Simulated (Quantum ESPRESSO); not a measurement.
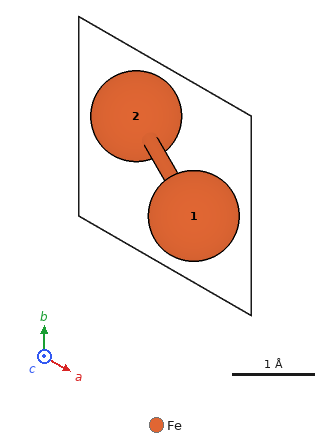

**Figure 1.** The structure (ball-and-stick view of the cell of the calculation, along the c axis; atoms are numbered from 1 in the order of the input). An atom can appear more than once, as a periodic image. Near neighbours in the periodic cell (some may lie outside the picture): Fe has 12 Fe at 2.38 to 2.43 Å.

**Run report: Fe, relaxation of cell and atoms (part 1 of 2)**

Fe (P6₃/mmc, 2 atoms in the cell), computed with Kohn-Sham DFT of a periodic cell, PBEsol, GBRV 1.5 PBEsol, spin-polarised (Quantum ESPRESSO 7.5).

The structure derives from a Materials Project entry.

Input file
```
&CONTROL
  calculation = 'vc-relax'
  prefix = 'pwscf'
  outdir = './tmp'
  pseudo_dir = './pseudo'
  tprnfor = .true.
  tstress = .true.
  disk_io = 'low'
  nstep = 40
  forc_conv_thr = 0.0004
  etot_conv_thr = 1d-05
/
&SYSTEM
  ibrav = 0
  nat = 2
  ntyp = 2
  ecutwfc = 56
  ecutrho = 448
  nbnd = 27
  occupations = 'smearing'
  smearing = 'fd'
  degauss = 0.00367493
  nspin = 2
  starting_magnetization(1) = 0.1875
  starting_magnetization(2) = -0.0938
/
&ELECTRONS
  conv_thr = 4d-10
  electron_maxstep = 120
  mixing_beta = 0.3
/
&IONS
  ion_dynamics = 'bfgs'
/
&CELL
  cell_dynamics = 'bfgs'
  press = 0
  press_conv_thr = 0.3
/
ATOMIC_SPECIES
Fe1   55.8450 fe_pbesol_v1.5.uspp.F.UPF
Fe2   55.8450 fe_pbesol_v1.5.uspp.F.UPF
CELL_PARAMETERS angstrom
   2.4341575853    0.0000000000    0.0000000000
  -1.2170787927    2.1080423057    0.0000000000
   0.0000000000    0.0000000000    3.8419344700
ATOMIC_POSITIONS crystal
Fe1    0.6666666667    0.3333333333    0.7500000000
Fe2    0.3333333333    0.6666666667    0.2500000000
K_POINTS automatic
5 5 3 0 0 0
```

Launched with:
```bash
OMP_NUM_THREADS=1 mpirun -n 2 pw.x -nk 2 -in pw.in > pw.out
```

Log
```
This program is part of the open-source Quantum ESPRESSO suite
     for quantum simulation of materials; please cite
         "P. Giannozzi et al., J. Phys.:Condens. Matter 21 395502 (2009);
         "P. Giannozzi et al., J. Phys.:Condens. Matter 29 465901 (2017);
         "P. Giannozzi et al., J. Chem. Phys. 152 154105 (2020);
          URL
     in publications or presentations arising from this work. More details at

     Message from routine setup:
     using ibrav=0 with symmetry is DISCOURAGED, use correct ibrav instead

     K-points division:     npool     =       2
     Subspace diagonalization in iterative solution of the eigenvalue problem:
     a serial algorithm will be used

     G-vector sticks info
     --------------------
     sticks:   dense  smooth     PW     G-vecs:    dense   smooth      PW
     Sum         649     313    109                21337     7511    1303

     Using Slab Decomposition

     bravais-lattice index     =            0
     lattice parameter (alat)  =       4.5999  a.u.
     unit-cell volume          =     133.0377 (a.u.)^3
     number of atoms/cell      =            2
     number of atomic types    =            2
     number of electrons       =        32.00
     number of Kohn-Sham states=           27
     kinetic-energy cutoff     =      56.0000  Ry
     charge density cutoff     =     448.0000  Ry
     scf convergence threshold =      4.0E-10
     mixing beta               =       0.3000
     number of iterations used =            8  plain     mixing
     energy convergence thresh.=      1.0E-05
     force convergence thresh. =      4.0E-04
     press convergence thresh. =      3.0E-01
     Exchange-correlation= SLA  PW   PSX  PSC
                           (   1   4  10   8   0   0   0)
     nstep                     =           40

     celldm(1)=   4.599891  celldm(2)=   0.000000  celldm(3)=   0.000000
     celldm(4)=   0.000000  celldm(5)=   0.000000  celldm(6)=   0.000000

     crystal axes: (cart. coord. in units of alat)
               a(1) = (   1.000000   0.000000   0.000000 )
               a(2) = (  -0.500000   0.866025   0.000000 )
               a(3) = (   0.000000   0.000000   1.578343 )

     reciprocal axes: (cart. coord. in units 2 pi/alat)
               b(1) = (  1.000000  0.577350 -0.000000 )
               b(2) = (  0.000000  1.154701  0.000000 )
               b(3) = (  0.000000 -0.000000  0.633576 )

     PseudoPot. # 1 for Fe read from file:
     fe_pbesol_v1.5.uspp.F.UPF
     Pseudo is Ultrasoft + core correction, Zval = 16.0
     Generated by new atomic code, or converted to UPF format
     Using radial grid of  861 points,  6 beta functions with:
                l(1) =   0
                l(2) =   0
                l(3) =   1
                l(4) =   1
                l(5) =   2
                l(6) =   2
     Q(r) pseudized with  8 coefficients,  rinner =    1.000   1.000   1.000
                                                       1.000   1.000

     PseudoPot. # 2 for Fe read from file:
     fe_pbesol_v1.5.uspp.F.UPF
     Pseudo is Ultrasoft + core correction, Zval = 16.0
     Generated by new atomic code, or converted to UPF format
     Using radial grid of  861 points,  6 beta functions with:
                l(1) =   0
                l(2) =   0
                l(3) =   1
                l(4) =   1
                l(5) =   2
                l(6) =   2
     Q(r) pseudized with  8 coefficients,  rinner =    1.000   1.000   1.000
                                                       1.000   1.000

     atomic species   valence    mass     pseudopotential
     Fe1              16.00    55.84500     Fe( 1.00)
     Fe2              16.00    55.84500     Fe( 1.00)

     Starting magnetic structure
     atomic species   magnetization
     Fe1             0.188
     Fe2            -0.094

     12 Sym. Ops. (no inversion) found ( 6 have fractional translation)

   Cartesian axes

     site n.     atom                  positions (alat units)
         1        Fe1    tau(   1) = (   0.5000000   0.2886751   1.1837569  )
         2        Fe2    tau(   2) = (  -0.0000000   0.5773503   0.3945856  )

     number of k points=    10  Fermi-Dirac smearing, width (Ry)=  0.0037
                       cart. coord. in units 2pi/alat
        k(    1) = (   0.0000000   0.0000000   0.0000000), wk =   0.0133333
        k(    2) = (   0.0000000   0.0000000   0.2111920), wk =   0.0266667
        k(    3) = (   0.0000000   0.2309401   0.0000000), wk =   0.0800000
        k(    4) = (   0.0000000   0.2309401   0.2111920), wk =   0.1600000
        k(    5) = (   0.0000000   0.4618802   0.0000000), wk =   0.0800000
        k(    6) = (   0.0000000   0.4618802   0.2111920), wk =   0.1600000
        k(    7) = (   0.2000000   0.3464102   0.0000000), wk =   0.0800000
        k(    8) = (   0.2000000   0.3464102   0.2111920), wk =   0.1600000
        k(    9) = (   0.2000000   0.5773503   0.0000000), wk =   0.0800000
        k(   10) = (   0.2000000   0.5773503   0.2111920), wk =   0.1600000

     Dense  grid:    21337 G-vectors     FFT dimensions: (  32,  32,  50)

     Smooth grid:     7511 G-vectors     FFT dimensions: (  24,  24,  36)

     Check: negative core charge=   -0.000046
     Generating pointlists ...
     new r_m :   0.4033 (alat units)  1.8554 (a.u.) for type    1
     new r_m :   0.4033 (alat units)  1.8554 (a.u.) for type    2

     Initial potential from superposition of free atoms

     starting charge      30.0000, renormalised to      32.0000
     Starting wfcs are   26 randomized atomic wfcs +    1 random wfcs

     Self-consistent Calculation

     iteration #  1     ecut=    56.00 Ry     beta= 0.30
     Davidson diagonalization with overlap
     ethr =  1.00E-02,  avg # of iterations =  5.0

     total energy              =    -499.50857246 Ry
     estimated scf accuracy    <       4.69509295 Ry

     total magnetization       =     0.86 Bohr mag/cell
     absolute magnetization    =     2.19 Bohr mag/cell

     iteration #  2     ecut=    56.00 Ry     beta= 0.30
     Davidson diagonalization with overlap
     ethr =  1.00E-02,  avg # of iterations =  2.0

     total energy              =    -500.25753737 Ry
     estimated scf accuracy    <       0.28356555 Ry

     total magnetization       =     0.91 Bohr mag/cell
     absolute magnetization    =     3.10 Bohr mag/cell

     iteration #  3     ecut=    56.00 Ry     beta= 0.30
     Davidson diagonalization with overlap
     ethr =  8.86E-04,  avg # of iterations =  1.7

     total energy              =    -500.12890338 Ry
     estimated scf accuracy    <       6.62516097 Ry

     total magnetization       =    -0.10 Bohr mag/cell
     absolute magnetization    =     1.55 Bohr mag/cell

     iteration #  4     ecut=    56.00 Ry     beta= 0.30
     Davidson diagonalization with overlap
     ethr =  8.86E-04,  avg # of iterations =  1.1

     total energy              =    -500.36908023 Ry
     estimated scf accuracy    <       0.03678758 Ry

     total magnetization       =     0.93 Bohr mag/cell
     absolute magnetization    =     2.74 Bohr mag/cell

     iteration #  5     ecut=    56.00 Ry     beta= 0.30
     Davidson diagonalization with overlap
     ethr =  1.15E-04,  avg # of iterations =  1.2

     total energy              =    -500.37449626 Ry
     estimated scf accuracy    <       0.01403579 Ry

     total magnetization       =     0.99 Bohr mag/cell
     absolute magnetization    =     2.61 Bohr mag/cell

     iteration #  6     ecut=    56.00 Ry     beta= 0.30
     Davidson diagonalization with overlap
     ethr =  4.39E-05,  avg # of iterations =  1.0

     total energy              =    -500.37721386 Ry
     estimated scf accuracy    <       0.00417042 Ry

     total magnetization       =     1.02 Bohr mag/cell
     absolute magnetization    =     2.34 Bohr mag/cell

     iteration #  7     ecut=    56.00 Ry     beta= 0.30
     Davidson diagonalization with overlap
     ethr =  1.30E-05,  avg # of iterations =  1.8

     total energy              =    -500.38026342 Ry
     estimated scf accuracy    <       0.00249956 Ry

     total magnetization       =     1.02 Bohr mag/cell
     absolute magnetization    =     1.88 Bohr mag/cell

     iteration #  8     ecut=    56.00 Ry     beta= 0.30
     Davidson diagonalization with overlap
     ethr =  7.81E-06,  avg # of iterations =  1.6

     total energy              =    -500.38171139 Ry
     estimated scf accuracy    <       0.00429707 Ry

     total magnetization       =     0.98 Bohr mag/cell
     absolute magnetization    =     1.49 Bohr mag/cell

     iteration #  9     ecut=    56.00 Ry     beta= 0.30
     Davidson diagonalization with overlap
     ethr =  7.81E-06,  avg # of iterations =  1.0

     total energy              =    -500.38198752 Ry
     estimated scf accuracy    <       0.00413972 Ry

     total magnetization       =     1.00 Bohr mag/cell
     absolute magnetization    =     1.58 Bohr mag/cell

     iteration # 10     ecut=    56.00 Ry     beta= 0.30
     Davidson diagonalization with overlap
     ethr =  7.81E-06,  avg # of iterations =  1.0

     total energy              =    -500.38343909 Ry
     estimated scf accuracy    <       0.01233146 Ry

     total magnetization       =     0.81 Bohr mag/cell
     absolute magnetization    =     1.13 Bohr mag/cell

[... 67 further cycles ...]
     iteration # 10     ecut=    56.00 Ry     beta= 0.30
     Davidson diagonalization with overlap
     ethr =  6.83E-09,  avg # of iterations =  1.0

     total energy              =    -500.38850693 Ry
     estimated scf accuracy    <       0.00000126 Ry

     total magnetization       =     0.53 Bohr mag/cell
     absolute magnetization    =     0.53 Bohr mag/cell

     iteration # 11     ecut=    56.00 Ry     beta= 0.30
     Davidson diagonalization with overlap
     ethr =  3.95E-09,  avg # of iterations =  2.2

     total energy              =    -500.38851870 Ry
     estimated scf accuracy    <       0.00000305 Ry

     total magnetization       =     0.56 Bohr mag/cell
     absolute magnetization    =     0.56 Bohr mag/cell

     iteration # 12     ecut=    56.00 Ry     beta= 0.30
     Davidson diagonalization with overlap
     ethr =  3.95E-09,  avg # of iterations =  2.0

     total energy              =    -500.38851914 Ry
     estimated scf accuracy    <       0.00000026 Ry

     total magnetization       =     0.55 Bohr mag/cell
     absolute magnetization    =     0.55 Bohr mag/cell

     iteration # 13     ecut=    56.00 Ry     beta= 0.30
     Davidson diagonalization with overlap
     ethr =  8.10E-10,  avg # of iterations =  2.0

     total energy              =    -500.38852092 Ry
     estimated scf accuracy    <          3.7E-09 Ry

     total magnetization       =     0.56 Bohr mag/cell
     absolute magnetization    =     0.56 Bohr mag/cell

     iteration # 14     ecut=    56.00 Ry     beta= 0.30
     Davidson diagonalization with overlap
     ethr =  1.15E-11,  avg # of iterations =  2.6

     total energy              =    -500.38852088 Ry
     estimated scf accuracy    <          3.8E-09 Ry

     total magnetization       =     0.56 Bohr mag/cell
     absolute magnetization    =     0.56 Bohr mag/cell

     iteration # 15     ecut=    56.00 Ry     beta= 0.30
     Davidson diagonalization with overlap
     ethr =  1.15E-11,  avg # of iterations =  2.3

     total energy              =    -500.38852098 Ry
     estimated scf accuracy    <          2.4E-09 Ry

     total magnetization       =     0.56 Bohr mag/cell
     absolute magnetization    =     0.56 Bohr mag/cell

     iteration # 16     ecut=    56.00 Ry     beta= 0.30
     Davidson diagonalization with overlap
     ethr =  7.55E-12,  avg # of iterations =  2.1

     total energy              =    -500.38852101 Ry
     estimated scf accuracy    <          3.4E-10 Ry

     total magnetization       =     0.56 Bohr mag/cell
     absolute magnetization    =     0.56 Bohr mag/cell

     iteration # 17     ecut=    56.00 Ry     beta= 0.30
     Davidson diagonalization with overlap
     ethr =  1.07E-12,  avg # of iterations =  1.8

     total energy              =    -500.38852101 Ry
     estimated scf accuracy    <          1.5E-10 Ry

     total magnetization       =     0.56 Bohr mag/cell
     absolute magnetization    =     0.56 Bohr mag/cell

     iteration # 18     ecut=    56.00 Ry     beta= 0.30
     Davidson diagonalization with overlap
     ethr =  4.58E-13,  avg # of iterations =  2.0

     total energy              =    -500.38852101 Ry
     estimated scf accuracy    <          3.2E-11 Ry

     total magnetization       =     0.56 Bohr mag/cell
     absolute magnetization    =     0.56 Bohr mag/cell
```

Timing: the PBEsol cell relaxation behind this (2 atoms in its input) took 47 s of wall time on 2 MPI ranks of Arm Neoverse V2. The host was shared with other jobs.
